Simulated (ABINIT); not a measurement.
# MgO (P6_3/mmc): G0W0 with ABINIT, start to end, part 2 of 3

How does a plane-wave GW calculation on MgO (P6_3/mmc) run from the first input to the gap?

ABINIT 10.8.3; LDA and many-body steps on it, plane waves. Known limits of the many-body steps: not at the basis limit; coarse k mesh.

So far. Step 2 (Ground state): The gap is direct, at Γ.

### Step 3. Bands along the symmetry lines

Level of this step: DFT, LDA, plane waves, norm-conserving pseudopotentials (ABINIT).

Levels along a band path, at the cheap level, show where the edges lie and whether the meshes to come will hold them.

Input file run.abi:

```
acell 3*1.0 Angstrom
rprim 
  3.486377862706 0.000000000024 0.000000000000
  -1.743188931373 3.019291796283 0.000000000000
  0.000000000000 0.000000000000 4.178041220000
ntypat 2
znucl 12 8
natom 4
typat 1 1 2 2
xred 
  0.666666666667 0.333333333333 0.750000000000
  0.333333333333 0.666666666667 0.250000000000
  0.666666666667 0.333333333333 0.250000000000
  0.333333333333 0.666666666667 0.750000000000
pp_dirpath "pseudos"
pseudos "Mg.upf, O.upf"
ecut 38
iscf -2
irdden 1
kptopt 0
nkpt 75
kpt 
  0.00000000 0.00000000 0.00000000
  0.06250000 0.00000000 0.00000000
  0.12500000 0.00000000 0.00000000
  0.18750000 0.00000000 0.00000000
  0.25000000 0.00000000 0.00000000
  0.31250000 0.00000000 0.00000000
  0.37500000 0.00000000 0.00000000
  0.43750000 0.00000000 0.00000000
  0.50000000 0.00000000 0.00000000
  0.47916667 0.04166667 0.00000000
  0.45833333 0.08333333 0.00000000
  0.43750000 0.12500000 0.00000000
  0.41666666 0.16666666 0.00000000
  0.39583333 0.20833333 0.00000000
  0.37500000 0.25000000 0.00000000
  0.35416666 0.29166666 0.00000000
  0.33333333 0.33333333 0.00000000
  0.29166666 0.29166666 0.00000000
  0.25000000 0.25000000 0.00000000
  0.20833333 0.20833333 0.00000000
  0.16666666 0.16666666 0.00000000
  0.12500000 0.12500000 0.00000000
  0.08333333 0.08333333 0.00000000
  0.04166667 0.04166667 0.00000000
  0.00000000 0.00000000 0.00000000
  0.00000000 0.00000000 0.06250000
  0.00000000 0.00000000 0.12500000
  0.00000000 0.00000000 0.18750000
  0.00000000 0.00000000 0.25000000
  0.00000000 0.00000000 0.31250000
  0.00000000 0.00000000 0.37500000
  0.00000000 0.00000000 0.43750000
  0.00000000 0.00000000 0.50000000
  0.06250000 0.00000000 0.50000000
  0.12500000 0.00000000 0.50000000
  0.18750000 0.00000000 0.50000000
  0.25000000 0.00000000 0.50000000
  0.31250000 0.00000000 0.50000000
  0.37500000 0.00000000 0.50000000
  0.43750000 0.00000000 0.50000000
  0.50000000 0.00000000 0.50000000
  0.47916667 0.04166667 0.50000000
  0.45833333 0.08333333 0.50000000
  0.43750000 0.12500000 0.50000000
  0.41666666 0.16666666 0.50000000
  0.39583333 0.20833333 0.50000000
  0.37500000 0.25000000 0.50000000
  0.35416666 0.29166666 0.50000000
  0.33333333 0.33333333 0.50000000
  0.29166666 0.29166666 0.50000000
  0.25000000 0.25000000 0.50000000
  0.20833333 0.20833333 0.50000000
  0.16666666 0.16666666 0.50000000
  0.12500000 0.12500000 0.50000000
  0.08333333 0.08333333 0.50000000
  0.04166667 0.04166667 0.50000000
  0.00000000 0.00000000 0.50000000
  0.50000000 0.00000000 0.50000000
  0.50000000 0.00000000 0.43750000
  0.50000000 0.00000000 0.37500000
  0.50000000 0.00000000 0.31250000
  0.50000000 0.00000000 0.25000000
  0.50000000 0.00000000 0.18750000
  0.50000000 0.00000000 0.12500000
  0.50000000 0.00000000 0.06250000
  0.50000000 -0.00000000 0.00000000
  0.33333333 0.33333333 0.50000000
  0.33333333 0.33333333 0.43750000
  0.33333333 0.33333333 0.37500000
  0.33333333 0.33333333 0.31250000
  0.33333333 0.33333333 0.25000000
  0.33333333 0.33333333 0.18750000
  0.33333333 0.33333333 0.12500000
  0.33333333 0.33333333 0.06250000
  0.33333333 0.33333333 0.00000000
istwfk *1
nband 27
nbdbuf 6
tolwfr 1e-07
nstep 50
prtwf 0
prtvol 0
indata_prefix "in"
outdata_prefix "out"
tmpdata_prefix "tmp"
```

Launch:

```sh
OMP_NUM_THREADS=1 mpirun -n 4 abinit run.abi > log
```

Numbers of over 12 decimals in the logs are rounded to 6 here.

The program printed:

```text
.Version 10.8.3 of ABINIT. v10.8.2 released Aug 2026.

 Symmetries : space group P6_3/m m c (#194); Bravais hP (primitive hexag.)
[... echo of the input left out ...]
== DATASET  1 ==================================================================
-   mpi_nproc: 4, omp_nthreads: 1 (-1 if OMP is not activated)

--- !DatasetInfo
iteration_state: {dtset: 1, }
dimensions: {natom: 4, nkpt: 75, mband: 27, nsppol: 1, nspinor: 1, nspden: 1, mpw: 3346, }
cutoff_energies: {ecut:  38.0, pawecutdg:  -1.0, }
electrons: {nelect:   3.20000000E+01, charge:   0.00000000E+00, occopt:   1.00000000E+00, tsmear:   1.00000000E-02, }

 Real(R)+Recip(G) space primitive vectors, cartesian coordinates (Bohr,Bohr^-1):
 R(1)=  6.5882993  0.0000000  0.0000000  G(1)=  0.1517842  0.0876327  0.0000000
 R(2)= -3.2941497  5.7056346  0.0000000  G(2)=  0.0000000  0.1752653  0.0000000
 R(3)=  0.0000000  0.0000000  7.8953536  G(3)=  0.0000000  0.0000000  0.1266568
 Unit cell volume ucvol=  2.9678973E+02 bohr^3
 Angles (23,13,12)=  9.00000000E+01  9.00000000E+01  1.20000000E+02 degrees

 getcut: wavevector=  0.0000  0.0000  0.0000  ngfft=  40  40  45
         ecut(hartree)=     38.000   => boxcut(ratio)=   2.00828

--- Pseudopotential description ------------------------------------------------
- Mg Generated using ONCVPSP code by D. R. Hamann
- 12.00000  10.00000  180309                  znucl, zion, pspdat
12 -1012 1 -1 1510                            pspcod,pspxc,lmax,lloc,mmax
     nproj     2     2     0
  pspatm : epsatm=    9.23542517
         --- l  ekb(1:nproj) -->
             0    2.239033   -0.828749
             1   -6.545315   -2.523783
 pspatm: atomic psp has been read  and splines computed

- O Generated using ONCVPSP code by D. R. Hamann
-  8.00000   6.00000  201201                  znucl, zion, pspdat
12 -1012 2 -1 926                             pspcod,pspxc,lmax,lloc,mmax
     nproj     2     2     1
  pspatm : epsatm=    6.27558587
         --- l  ekb(1:nproj) -->
             0    6.026028    0.816167
[...]
2   -1.033686
 pspatm: atomic psp has been read  and splines computed

--------------------------------------------------------------------------------

================================================================================
 prteigrs : about to open file out_EIG
 Non-SCF case, kpt    1 (  0.00000  0.00000  0.00000), residuals and eigenvalues=
  2.87E-08  2.84E-08  6.09E-08  5.86E-08  1.15E-08  4.36E-08  7.19E-08  6.93E-08
  2.42E-08  1.14E-08  1.88E-08  6.06E-08  4.70E-08  4.77E-08  7.73E-08  4.59E-08
  2.96E-08  6.63E-08  6.75E-08  5.69E-08  7.75E-09  1.84E-07  1.44E-06  2.10E-08
[...]
-2.5197E+00 -2.5192E+00 -1.3246E+00 -1.3239E+00 -1.3239E+00 -1.3228E+00
 -1.3228E+00 -1.3217E+00 -5.0254E-01 -4.4847E-01 -2.7259E-02  4.3499E-02
  4.3499E-02  7.8007E-02  7.8007E-02  1.0731E-01  2.3102E-01  4.4784E-01
[...]
Non-SCF case, kpt    3 (  0.12500  0.00000  0.00000), residuals and eigenvalues=
[...]
Non-SCF case, kpt   74 (  0.33333  0.33333  0.06250), residuals and eigenvalues=
[...]
Non-SCF case, kpt   75 (  0.33333  0.33333  0.00000), residuals and eigenvalues=
[...]
2.6307E-02  4.0203E-02  4.0203E-02  7.4633E-02  3.7030E-01  4.3417E-01
  4.9881E-01  4.9881E-01  5.9862E-01  6.2130E-01  6.2130E-01  6.8053E-01
[...]
--- !ResultsGS
iteration_state: {dtset: 1, }
comment   : Summary of ground state results
lattice_vectors:
- [  6.5882993,   0.0000000,   0.0000000, ]
- [ -3.2941497,   5.7056346,   0.0000000, ]
- [  0.0000000,   0.0000000,   7.8953536, ]
lattice_lengths: [   6.58830,    6.58830,    7.89535, ]
lattice_angles: [ 90.000,  90.000, 120.000, ] # degrees, (23, 13, 12)
lattice_volume:   2.9678973E+02
convergence: {deltae:  0.000E+00, res2:  0.000E+00, residm:  9.987E-08, diffor:  0.000E+00, }
etotal    :  -1.51822494E+02
entropy   :   0.00000000E+00
fermie    :   1.07305311E-01
cartesian_stress_tensor: null
pressure_GPa: null
xred      :
- [  6.6667E-01,   3.3333E-01,   7.5000E-01, Mg]
- [  3.3333E-01,   6.6667E-01,   2.5000E-01, Mg]
- [  6.6667E-01,   3.3333E-01,   2.5000E-01,  O]
- [  3.3333E-01,   6.6667E-01,   7.5000E-01,  O]
cartesian_forces: null
force_length_stats: {min: null, max: null, mean: null, }

 Integrated electronic density in atomic spheres:
 ------------------------------------------------
 Atom  Sphere_radius  Integrated_density
[...]
================================================================================

 ----iterations are completed or convergence reached----

 Mean square residual over all n,k,spin=   40.908E-09; max=  99.873E-09
 reduced coordinates (array xred) for    4 atoms
[...]
cartesian coordinates (angstrom) at end:
    1      1.743189     1.006431     3.133531
    2     -1.333e-11     2.012861     1.044510
    3      1.743189     1.006431     1.044510
    4     -1.333e-11     2.012861     3.133531
 length scales=  1.889726125908  1.889726125908  1.889726125908 bohr
              =  1.000000000000  1.000000000000  1.000000000000 angstroms
 prteigrs : about to open file out_EIG
 Eigenvalues (hartree) for nkpt=  75  k points:
 kpt#   1, nband= 27, wtk=  1.00000, kpt=  0.0000  0.0000  0.0000 (reduced coord)
[...]
kpt#   2, nband= 27, wtk=  1.00000, kpt=  0.0625  0.0000  0.0000 (reduced coord)
[...]
kpt#   3, nband= 27, wtk=  1.00000, kpt=  0.1250  0.0000  0.0000 (reduced coord)
[...]
kpt#  74, nband= 27, wtk=  1.00000, kpt=  0.3333  0.3333  0.0625 (reduced coord)
[...]
0.68519    0.83152    0.95441
 kpt#  75, nband= 27, wtk=  1.00000, kpt=  0.3333  0.3333  0.0000 (reduced coord)
[...]
-0.46504   -0.46504   -0.02734    0.02631    0.02631    0.04020    0.04020    0.07463
   0.37030    0.43417    0.49881    0.49881    0.59862    0.62130    0.62130    0.68053
   0.68053    0.83236    0.95298

== END DATASET(S) ==============================================================
================================================================================

 -outvars: echo values of variables after computation  --------
            nband          27
             nkpt          75
          spgroup         194
 [... the other variables as echoed above ...]

 Calculation completed.
```

It took 19 s on 4 MPI ranks of Arm Neoverse V2, shared host; peak memory 0.35 GiB.

Numbers from this step:

* gap: 3.366 eV
* k of the valence top: 0, 0, 0
* k of the conduction bottom: 0, 0, 0
* least direct gap: 3.366 eV

The gap is 3.366 eV, as in the run before at this level.

The electronic bands at the labelled points (eV, zero at the top of the highest filled band):

| point | band 13 | band 14 | band 15 | band 16 | band 17 | band 18 | band 19 | band 20 |
| --- | --- | --- | --- | --- | --- | --- | --- | --- |
| Γ | -1.74 | -0.80 | -0.80 | 0.00 | 3.37 | 9.27 | 12.07 | 12.31 |
| M | -2.35 | -1.98 | -1.31 | -0.52 | 6.85 | 8.95 | 9.73 | 11.87 |
| K | -2.20 | -1.83 | -1.83 | -0.89 | 7.16 | 8.89 | 10.65 | 10.65 |
| Γ | -1.74 | -0.80 | -0.80 | 0.00 | 3.37 | 9.27 | 12.07 | 12.31 |
| A | -1.29 | -1.29 | -1.29 | -1.29 | 6.36 | 6.36 | 12.67 | 12.67 |
| L | -1.54 | -1.54 | -0.82 | -0.82 | 7.18 | 7.18 | 11.78 | 11.78 |
| H | -2.50 | -2.50 | -0.37 | -0.37 | 8.01 | 8.01 | 10.72 | 10.72 |
| A | -1.29 | -1.29 | -1.29 | -1.29 | 6.36 | 6.36 | 12.67 | 12.67 |
| jump to L | -1.54 | -1.54 | -0.82 | -0.82 | 7.18 | 7.18 | 11.78 | 11.78 |
| M | -2.35 | -1.98 | -1.31 | -0.52 | 6.85 | 8.95 | 9.73 | 11.87 |
| jump to H | -2.50 | -2.50 | -0.37 | -0.37 | 8.01 | 8.01 | 10.72 | 10.72 |
| K | -2.20 | -1.83 | -1.83 | -0.89 | 7.16 | 8.89 | 10.65 | 10.65 |

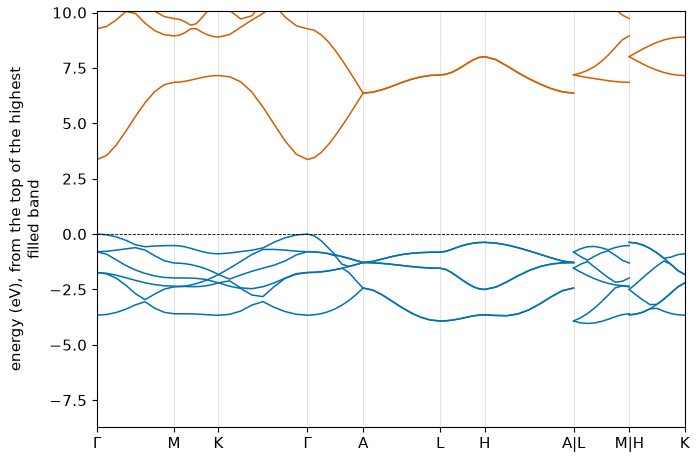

Electronic bands along the path; lines of filled and empty bands in two colours.

### Step 4. Empty states on the mesh, 3×3×4 mesh, 175 bands

The sums over transitions need many empty states on a uniform mesh; this step solves for them.

Input file run.abi:

```
acell 3*1.0 Angstrom
rprim 
  3.486377862706 0.000000000024 0.000000000000
  -1.743188931373 3.019291796283 0.000000000000
  0.000000000000 0.000000000000 4.178041220000
ntypat 2
znucl 12 8
natom 4
typat 1 1 2 2
xred 
  0.666666666667 0.333333333333 0.750000000000
  0.333333333333 0.666666666667 0.250000000000
  0.666666666667 0.333333333333 0.250000000000
  0.333333333333 0.666666666667 0.750000000000
pp_dirpath "pseudos"
pseudos "Mg.upf, O.upf"
ecut 38
ngkpt 3 3 4
nshiftk 1
shiftk 0 0 0
kptopt 1
chksymbreak 0
irdden 1
istwfk *1
nband 175
prtvol 0
optdriver 6
gwr_task "HDIAGO"
paral_kgb 0
occopt 1
indata_prefix "in"
outdata_prefix "out"
tmpdata_prefix "tmp"
```

The program printed:

```text
[banner, memory and clock lines left out]
.Version 10.8.3 of ABINIT. v10.8.2 released Aug 2026.

 Symmetries : space group P6_3/m m c (#194); Bravais hP (primitive hexag.)
[... echo of the input left out ...]
== DATASET  1 ==================================================================
-   mpi_nproc: 4, omp_nthreads: 1 (-1 if OMP is not activated)

--- !DatasetInfo
iteration_state: {dtset: 1, }
dimensions: {natom: 4, nkpt: 9, mband: 175, nsppol: 1, nspinor: 1, nspden: 1, mpw: 3333, }
cutoff_energies: {ecut:  38.0, pawecutdg:  -1.0, }
electrons: {nelect:   3.20000000E+01, charge:   0.00000000E+00, occopt:   1.00000000E+00, tsmear:   1.00000000E-02, }

.Using double precision arithmetic; gwpc =  8

- Reading GS density from: in_DEN

--- Pseudopotential description ------------------------------------------------
- Mg Generated using ONCVPSP code by D. R. Hamann
- 12.00000  10.00000  180309                  znucl, zion, pspdat
12 -1012 1 -1 1510                            pspcod,pspxc,lmax,lloc,mmax
     nproj     2     2     0
  pspatm : epsatm=    9.23542517
         --- l  ekb(1:nproj) -->
             0    2.239033   -0.828749
             1   -6.545315   -2.523783
 pspatm: atomic psp has been read  and splines computed

- O Generated using ONCVPSP code by D. R. Hamann
-  8.00000   6.00000  201201                  znucl, zion, pspdat
12 -1012 2 -1 926                             pspcod,pspxc,lmax,lloc,mmax
     nproj     2     2     1
  pspatm : epsatm=    6.27558587
         --- l  ekb(1:nproj) -->
             0    6.026028    0.816167
             1   -4.798959   -1.172522
             2   -1.033686
 pspatm: atomic psp has been read  and splines computed

   9.92704707E+02                                ecore*ucvol(ha*bohr**3)

 Total charge density [el/Bohr^3]
)     Maximum=    3.3719E+00  at reduced coord.    0.7000    0.3750    0.7111
)     Minimum=    3.3875E-03  at reduced coord.    0.0000    0.0000    0.0000
   Integrated=    3.2000E+01

 === KS gaps after direct diagonalization ===
 Direct band gap semiconductor
 Fundamental gap:     3.366 (eV)
   VBM:     2.920 (eV) at k: [ 0.0000E+00,  0.0000E+00,  0.0000E+00]
   CBM:     6.286 (eV) at k: [ 0.0000E+00,  0.0000E+00,  0.0000E+00]
 Direct gap:         3.366 (eV) at k: [ 0.0000E+00,  0.0000E+00,  0.0000E+00]

== END DATASET(S) ==============================================================

 -outvars: echo values of variables after computation  --------
           etotal      0.0000000000E+00
            nband         175
             nkpt           9
          spgroup         194
 [... the other variables as echoed above ...]

 Calculation completed.
```

Run time: 82 s. Hardware: 4 MPI ranks; peak memory 2.6 GiB.

Numbers from this step:

- gap: 3.366 eV
- k of the valence top: 0, 0, 0
- k of the conduction bottom: 0, 0, 0
- least direct gap: 3.366 eV
- k points computed: 9
- lowest point of the top converged band, above the valence top: 120.3147 eV

On this mesh the gap is 3.366 eV.

### Step 5. Screening, 3×3×4 mesh, 167 bands, screening to 179.6 eV

The RPA dielectric matrix is built and inverted for each q.

This step: RPA screening on LDA, plane waves, norm-conserving pseudopotentials.

run.abi, as its differences from that of step 4:

```diff
@@ -22,10 +22,11 @@
 chksymbreak 0
-irdden 1
 istwfk *1
-nband 175
-prtvol 0
-optdriver 6
-gwr_task "HDIAGO"
-paral_kgb 0
 occopt 1
+irdwfk 1
+optdriver 3
+nband 167
+ecuteps 6.6
+inclvkb 2
+awtr 1
+symchi 1
 indata_prefix "in"
```

The program printed:

```text
.Version 10.8.3 of ABINIT. v10.8.2 released Aug 2026.

 Symmetries : space group P6_3/m m c (#194); Bravais hP (primitive hexag.)
[... echo of the input left out ...]
== DATASET  1 ==================================================================
-   mpi_nproc: 4, omp_nthreads: 1 (-1 if OMP is not activated)

--- !DatasetInfo
iteration_state: {dtset: 1, }
dimensions: {natom: 4, nkpt: 9, mband: 167, nsppol: 1, nspinor: 1, nspden: 1, mpw: 3333, }
cutoff_energies: {ecut:  38.0, pawecutdg:  -1.0, }
electrons: {nelect:   3.20000000E+01, charge:   0.00000000E+00, occopt:   1.00000000E+00, tsmear:   1.00000000E-02, }

 SCREENING: Calculation of the susceptibility and dielectric matrices

 Based on a program developped by R.W. Godby, V. Olevano, G. Onida, and L. Reining.
 Incorporated in ABINIT by V. Olevano, G.-M. Rignanese, and M. Torrent.
.Using double precision arithmetic ; gwpc =  8

[... cell and pseudopotentials left out ...]
--------------------------------------------------------------------------------

 ==== K-mesh for the wavefunctions ====
 Number of points in the irreducible wedge :     9
[... list of points left out ...]
 Together with 24 symmetry operations and time-reversal symmetry
 yields    36 points in the full Brillouin Zone.

 ==== Q-mesh for the screening function ====
 Number of points in the irreducible wedge :     9
[... list of points left out ...]
 Together with 24 symmetry operations and time-reversal symmetry
 yields    36 points in the full Brillouin Zone.

 setmesh: FFT mesh size selected  =    24x   24x   32
          total number of points  =        18432

 vcoul_init : cutoff-mode = AUXILIARY_FUNCTION
 q-points for optical limit:   1
     1)      0.000010    0.000020    0.000030

- screening: taking advantage of time-reversal symmetry
- Maximum band index for partially occupied states nbvw = 16
- Remaining bands to be divided among processors   nbcw = 151
- Number of bands treated by each node ~37

 Number of electrons calculated from density =   32.0000; Expected =   32.0000
 average of density, n =  0.107820
 r_s =    1.3034
 omega_plasma =   31.6742 [eV]

 calculating chi0 at frequencies [eV] :
  1    0.000000E+00    0.000000E+00
  2    0.000000E+00    3.167424E+01

--------------------------------------------------------------------------------
  q-point number  1        q = ( 0.000000, 0.000000, 0.000000) [r.l.u.]
--------------------------------------------------------------------------------
[... chi0 elements left out ...]
 For q-point:  0.000010 0.000020 0.000030
  dielectric constant =   2.9986
  dielectric constant without local fields =   3.2379

  Average fulfillment of the sum rule on Im[epsilon] for q-point    1 :     68.83  [%]
[... wings left out ...]
  q-point number  2        q = ( 0.333333, 0.000000, 0.000000) [r.l.u.]
--------------------------------------------------------------------------------
[... chi0 elements left out ...]
  Average fulfillment of the sum rule on Im[epsilon] for q-point    2 :     74.44  [%]

 [... 7 further q-points ...]
```

Run time: 37 s. Hardware: 4 MPI ranks; peak memory 0.98 GiB; 2.5 min of CPU time.

Numbers from this step:

```yaml
eps_infinity_with_local_fields_on_this_mesh_along_the_program_s_q_direction: 2.999
the_same_without_local_fields: 3.238
plasma_frequency: 31.67 eV
plane_waves_in_the_screening_matrix: 225
```

Local fields lower ε∞ by 7 %. On a Γ-centred mesh this coarse the value itself is usually too large, while a short band sum pulls it down.

(Part 2 of 3 ends here.)

[Paths, hosts, dates, memory and timing lines, banners, echoed tables and standing remarks are left out of the program output.]

[Logs are printed without paths, hosts, clocks, repeated set-up lines and the standing remarks that a program may print on its own settings, such as how far it seeks lower states.]

[Runs of the session that timed out or met a known fault of the program may be left out.]

[Hosts, paths, dates, database ids (printed as entryN), source tags and the programs' standing remarks are cut or masked in the printed files.]

[G0W0 gaps are taken among the corrected bands and points alone; a level outside them can change the order at an edge.]

[Where the unnamed code stands beside ABINIT at settings called matched, ABINIT's density can come from a denser mesh and the files from another edition; pairs whose starting gaps differed by over 0.03 eV were left out, so agreement reads better than it is.]
